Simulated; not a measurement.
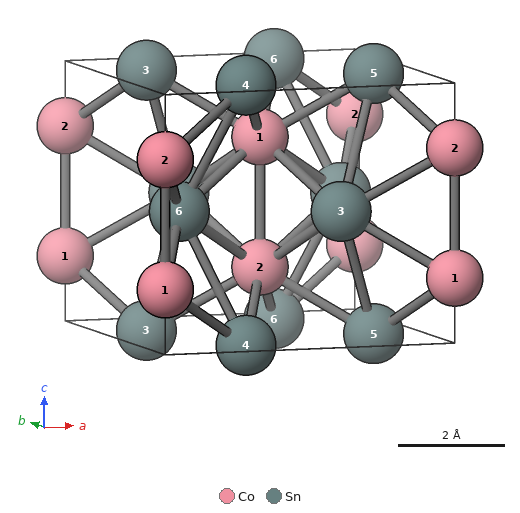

The structure (ball-and-stick view of the cell 2 times as large as that of the calculation, set on its symmetry axes, seen slightly off an axis; atoms are numbered from 1 in the order of the input).

# Run report: CoSn2, single-point calculation

- system: CoSn2 (I4/mcm, 6 atoms in the cell)
- method: DFT, PBEsol, plane waves, PAW, Ueff = 6 eV on Co d, no spin polarisation

The structure derives from an entry of the Crystallography Open Database. Figures and captions count atoms from 1; the log counts them from 0 in places.

The input
```yaml
crystal:
  lattice:
    - [-2.9073826989, 2.9073826989, 2.4867888326]
    - [2.9073826989, -2.9073826989, 2.4867888326]
    - [2.9073826989, 2.9073826989, -2.4867888326]
  atoms:
    - { symbol: Co, position: [0.25, 0.25, 0.0] }
    - { symbol: Co, position: [0.75, 0.75, 0.0] }
    - { symbol: Sn, position: [0.6643601813, 0.1643601813, 0.8287203626] }
    - { symbol: Sn, position: [0.1643601813, 0.3356398187, 0.5] }
    - { symbol: Sn, position: [0.3356398187, 0.8356398187, 0.1712796374] }
    - { symbol: Sn, position: [0.8356398187, 0.6643601813, 0.5] }
basis:
  ecutwfc: "400 eV"
  xc_grid: 2
kpoints:
  mp_grid: { grid: [10, 10, 10] }
hamiltonian:
  xc: pbesol
  hubbard: { sites: [{ species: Co, l: d, u_eff: 6.0 }], double_counting: amf }
scf:
  occupations: { method: gaussian, width: 0.1 }
output:
  forces: true
  eigenvalues: true
  stress: true
```

Run on 1 thread of AMD EPYC (Zen 3), 192 GiB of memory available, shared host.

Command:
```bash
dft run input.yaml --threads 1 --pin off --max-ram 2560MiB --backend cpu --events-out ev --progress --plain --runs-dir out
```

Log
```
Warning: basis.ecutwfc = 400 eV is below the records' recommended 420 eV, and the density's cutoff is lower with it unless basis.ecutrho_ratio is high enough to keep the records' density cutoff: compare with a run at a higher cutoff
Co: projections on atomic orbitals take those of the free atom [Ne] 3s2 3p6 3d7 4s2, of charge +0.00 (hamiltonian.pseudopotentials.projection_atoms); the dataset's partial waves leave at most 1.4e-6 of an orbital's norm unspanned inside its sphere
Sn: projections on atomic orbitals take those of the free atom [Kr] 4d10 5s2 5p2, of charge +0.00 (hamiltonian.pseudopotentials.projection_atoms); the dataset's partial waves leave at most 5.0e-6 of an orbital's norm unspanned inside its sphere
Engine: dft, x86_64-unknown-linux-gnu
Pseudopotentials: kind: paw
Pseudopotential: Co, paw, valence charge 17, recommended cutoff 420 eV (normal), Co.paw
Pseudopotential: Sn, paw, valence charge 14, recommended cutoff 420 eV (normal), Sn.paw
Functional definition: PBEsol
  exchange = pbesol_x
  correlation = pbesol_c
Crystal: 6 atoms, lattice volume = 84.082 Å³
Basis set: ecut = 400 eV, 1537 PW (Γ), exchange–correlation on 64×64×64 points (8 copies of the dense FFT grid, shifted against one another)
Bands: 54, of which v1, the nominal top of the filled ones, is band 45 counted from 1 (44 counted from 0)
Symmetry: 16 space group operations
Space group: I4/mcm (ITA 140), of the structure as read, at distance tolerance 4.4e-5 Å
k-points: 102 of 1000
Non-local potential: Co, projectors of the file, l = 0: 3, l = 1: 2, l = 2: 3, l = 3: 1
Non-local potential: Sn, projectors of the file, l = 0: 2, l = 1: 2, l = 2: 2, l = 3: 2
PAW form: soft (Blöchl's): semilocal exchange-correlation on the pseudo side does not see the compensation charge
PAW frozen core: Co, regenerated for the run's functional, and the local potential with it (the file was generated under x = pbe(κ = 0.804, μ = 0.2195149727645171), c = pbe(β = 0.06672455060314922))
PAW frozen core: Sn, regenerated for the run's functional, and the local potential with it (the file was generated under x = pbe(κ = 0.804, μ = 0.2195149727645171), c = pbe(β = 0.06672455060314922))
PAW one-centre angular grid: Co, 590 points (default); XC on 64 Gauss nodes
PAW one-centre angular grid: Sn, 590 points (default); XC on 64 Gauss nodes
Initial density: superposition of atomic densities (chi_scale 0.1, normalization cell, long waves kept (reshape's long-wave potential 0.00 eV rms))
Initial wavefunctions: pseudopotential atomic-orbital guess
Functional: x = pbesol(κ = 0.804, μ = 0.12345679012345678), c = pbesol(β = 0.046)
SCF iter   1: F=—  HF=-33989.961280 eV  |F-HF|=—  |Δ(HF+E_count)|=         —  Δρ=2.31e-1  dr2=5.16e1  ethr=3.10e-3  ⟨swp⟩=7.0  Hψ=24371  notcnv=0  defer=68
preconditioner: auto → Kerker (q_TF=auto, 2.759 Å⁻¹)  [metal: Δε(μ)=0.026 eV  Ē_g=17.081 eV  σ=0.100 eV  W_gap=0.14  n_scr=34 (ndim 8)  ℏωp=34.8 eV  f_vac=0.000  D(μ)=2.14/eV (n_scr^D=12)]
SCF iter   2: F=—  HF=-33988.992078 eV  |F-HF|=—  |Δ(HF+E_count)|=   9.69e-1  Δρ=2.98e-1  dr2=3.85e1  ethr=3.10e-3  ⟨swp⟩=4.0  Hψ=13637  notcnv=0  defer=294
SCF iter   3: F=—  HF=-33984.154676 eV  |F-HF|=—  |Δ(HF+E_count)|=    4.84e0  Δρ=4.37e-2  dr2=3.20e0  ethr=3.10e-3  ⟨swp⟩=3.1  Hψ=12393  notcnv=0  defer=278
SCF iter   4: F=—  HF=-33983.281544 eV  |F-HF|=—  |Δ(HF+E_count)|=   8.73e-1  Δρ=5.93e-2  dr2=2.33e0  ethr=3.10e-3  ⟨swp⟩=2.7  Hψ=8756  notcnv=0  defer=284
SCF iter   5: F=—  HF=-33983.251368 eV  |F-HF|=—  |Δ(HF+E_count)|=   3.02e-2  Δρ=4.58e-2  dr2=1.15e0  ethr=2.59e-3  ⟨swp⟩=2.0  Hψ=6709  notcnv=0  defer=279
SCF iter   6: F=—  HF=-33983.132346 eV  |F-HF|=—  |Δ(HF+E_count)|=   1.19e-1  Δρ=6.96e-3  dr2=5.25e-2  ethr=1.27e-3  ⟨swp⟩=2.0  Hψ=6934  notcnv=0  defer=280
SCF iter   7: F=—  HF=-33983.128935 eV  |F-HF|=—  |Δ(HF+E_count)|=   3.41e-3  Δρ=4.78e-3  dr2=1.97e-2  ethr=5.83e-5  ⟨swp⟩=1.0  Hψ=6372  notcnv=0  defer=279
SCF iter   8: F=—  HF=-33983.127038 eV  |F-HF|=—  |Δ(HF+E_count)|=   1.90e-3  Δρ=5.46e-4  dr2=4.37e-4  ethr=2.19e-5  ⟨swp⟩=1.4  Hψ=5362  notcnv=0  defer=279
SCF iter   9: F=—  HF=-33983.127012 eV  |F-HF|=—  |Δ(HF+E_count)|=   2.66e-5  Δρ=2.73e-4  dr2=4.36e-5  ethr=4.85e-7  ⟨swp⟩=2.0  Hψ=6803  notcnv=0  defer=279
SCF iter  10: F=—  HF=-33983.127004 eV  |F-HF|=—  |Δ(HF+E_count)|=   7.64e-6  Δρ=4.83e-5  dr2=1.40e-6  ethr=4.84e-8  ⟨swp⟩=2.0  Hψ=6187  notcnv=0  defer=279
SCF iter  11: F=-33983.127004 eV  HF=-33983.127004 eV  |F-HF|=8.32e-8  |Δ(HF+E_count)|=   2.79e-8  Δρ=1.37e-5  dr2=9.95e-8  ethr=1.11e-10  ⟨swp⟩=11.1  Hψ=27778  notcnv=0
SCF 1 converged in 11 iterations: F = -33983.127004 eV  dr2 = 9.95e-8
  greatest PAW one-centre occupation: 1.001 electrons in one spin orbital (limit 2), on the Co atom at site 1 (counted from 0), in its partial waves of l = 1
```

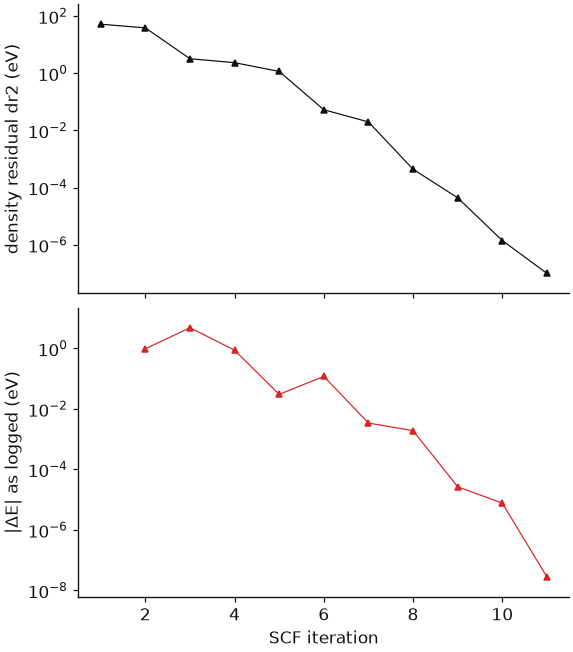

Convergence of the self-consistent field: density residual dr2 and size of the energy change against the SCF iteration. The residual falls at every step.

```
SCF converged after 11 iterations
Free energy (F): -33983.127004 eV
Harris-Foulkes:  -33983.127004 eV  (|F-HF|=8.32e-8)
Internal energy: -33983.118847 eV  (E = F + TS)
E sigma→0 (E₀):  -33983.122926 eV
Entropy (-TS):   -0.008157 eV (-1.359 meV/atom)
Fermi energy:    20.609312 eV
--- Per-component energies (eV) ---
  E_band       = -241.312044
  E_kinetic    = 1709.021743
  E_local      = -8449.826406  (includes V_loc(G=0)·N_el)
  E_nonlocal   = 807.575184
  E_hartree    = 4472.917009
  E_xc         = -1850.951292
  E_vxc        = -822.012049  (∫ρ·V_xc dr)
  E_hubbard    = -0.110543  (on-site DFT+U / exact-exchange correction)
  E_vhub       = -0.221041  (the Hubbard potential's part of the band-sum identity)
  E_paw        = -19248.542283  (= ΣΔE_a)
  E_vpaw       = -2431.650524  (= ΣTr[D̂ρ^β])
  E_aug_tail   = 0.000295  (compensation charges beyond the density's cutoff)
  E_ewald      = -11424.718752
  E_core_change = 1.516198  (= ΣΔE_core)
  E_smearing   = -0.008157  (= −TS)
  E_closure    = 0.000000  (closes the sum)
  Σ components = -33983.127004   (vs F -33983.127004, Δ=0.00e0)
DFT+U double counting: amf (around mean field; hamiltonian.hubbard.double_counting)
--- Forces (eV/Å), atoms counted from 1 ---
  atom   1  Co    -0.00000000     0.00000000     0.00000000
  atom   2  Co    -0.00000000     0.00000000    -0.00000000
  atom   3  Sn     0.04014862     0.04014862     0.00000000
  atom   4  Sn    -0.04014862     0.04014862    -0.00000000
  atom   5  Sn    -0.04014862    -0.04014862    -0.00000000
  atom   6  Sn     0.04014862    -0.04014862     0.00000000
  max |Σ_I F_I| component: 1.39e-17 eV/Å
--- Stress (GPa, compression-positive) ---
       50.821038       0.000000       0.000000
        0.000000      50.821038      -0.000000
        0.000000      -0.000000      49.062103
  P = ⅓ Tr σ = 50.2347 GPa (502.347 kbar)
--- Band table (eV; the first three rows and the last of 102) ---
  k-point 0: bands = ["-73.9765", "-73.9560", "-37.5634", "-37.4685", "-37.4685", "-37.4488", "-37.4488", "-37.3724", "-1.4805", "-1.4573", "-1.4166", "-1.4166", "-1.3914", "-1.3678", "-1.3643", "-1.2713", "-1.2713", "-1.2396", "-1.1740", "-1.0922", "-1.0922", "-1.0592", "-1.0244", "-1.0244", "-0.9637", "-0.9230", "-0.9230", "-0.9027", "5.9330", "13.5392", "14.6680", "14.6680", "15.8888", "15.8888", "16.5146", "16.8309", "16.9316", "17.2709", "17.2709", "17.5462", "17.6998", "18.7852", "19.0611", "19.4722", "19.4918", "19.4918", "20.9708", "21.4126", "21.5830", "21.5830", "24.3455", "26.4910", "26.4910", "27.2066"]
  k-point 1: bands = ["-73.9765", "-73.9560", "-37.5635", "-37.4686", "-37.4685", "-37.4488", "-37.4488", "-37.3724", "-1.5013", "-1.4718", "-1.4206", "-1.4119", "-1.4089", "-1.3627", "-1.3161", "-1.2723", "-1.2517", "-1.2448", "-1.1808", "-1.1160", "-1.0947", "-1.0414", "-1.0267", "-1.0163", "-0.9579", "-0.9363", "-0.9301", "-0.8897", "6.0304", "13.1200", "14.4076", "14.6896", "15.5568", "15.9354", "16.5329", "16.8661", "16.9902", "17.3516", "17.5440", "17.5843", "17.5990", "18.9955", "19.1156", "19.4736", "19.4830", "19.8044", "21.2184", "21.5280", "21.6840", "21.8695", "24.4177", "25.3182", "25.6725", "28.4730"]
  k-point 2: bands = ["-73.9765", "-73.9561", "-37.5636", "-37.4689", "-37.4685", "-37.4489", "-37.4487", "-37.3725", "-1.5562", "-1.4488", "-1.4469", "-1.4181", "-1.3932", "-1.3589", "-1.3062", "-1.2748", "-1.2177", "-1.2067", "-1.1888", "-1.1561", "-1.1018", "-1.0327", "-1.0190", "-1.0024", "-0.9548", "-0.9412", "-0.9408", "-0.8771", "6.3228", "12.0296", "13.9876", "14.7491", "15.5672", "16.0309", "16.0592", "16.4831", "17.2363", "17.5737", "17.6497", "17.7145", "17.9242", "19.1438", "19.2395", "19.4295", "19.4872", "20.5293", "21.8587", "21.9170", "22.3275", "22.5974", "24.0446", "24.6681", "24.8122", "29.7500"]
  k-point 101: bands = ["-73.9764", "-73.9561", "-37.5643", "-37.4694", "-37.4694", "-37.4490", "-37.4490", "-37.3727", "-1.5695", "-1.5303", "-1.5268", "-1.3973", "-1.3215", "-1.3215", "-1.2798", "-1.2798", "-1.2525", "-1.2525", "-1.1973", "-1.1523", "-1.1174", "-0.9899", "-0.9683", "-0.9666", "-0.9252", "-0.9252", "-0.9126", "-0.9126", "10.2654", "10.5374", "10.5374", "12.5468", "12.6686", "12.8559", "16.4289", "16.4289", "17.6418", "18.0721", "18.4113", "18.7467", "19.0810", "19.3383", "19.3383", "21.2033", "21.7773", "22.5257", "23.4214", "23.4214", "23.9931", "24.5471", "24.5471", "26.7310", "27.9569", "27.9569"]
Occupation matrices written to [file]
```

Summary

| quantity | value |
| --- | --- |
| outcome | converged |
| space group (tolerance 0.01 Å) | I4/mcm (140) |
| electrons treated | 90 |
| free energy | −33983.1270 eV |
| Fermi energy | 20.609 eV |
| gap on the k-point mesh | none (metallic) |
| pressure | 50.23 GPa |
| largest force (length of the vector) | 0.057 eV/Å |
| wall time | 67 s |
| peak memory | 0.89 GiB |

Remarks

Settings chosen away from the usual ones: basis.xc_grid set to 2; basis.ecutwfc set to 400 eV (from 420); hamiltonian.hubbard set to {"sites": [{"species": "Co", "l": "d", "u_eff": 6.0}], "double_counting": "amf"}. These settings are looser than, or depart from, a standard set-up, so the numbers are not reference values for this system. The program warns: the cutoff is below the recommended one. The run has no spin polarisation, so a magnetic state may lie lower.
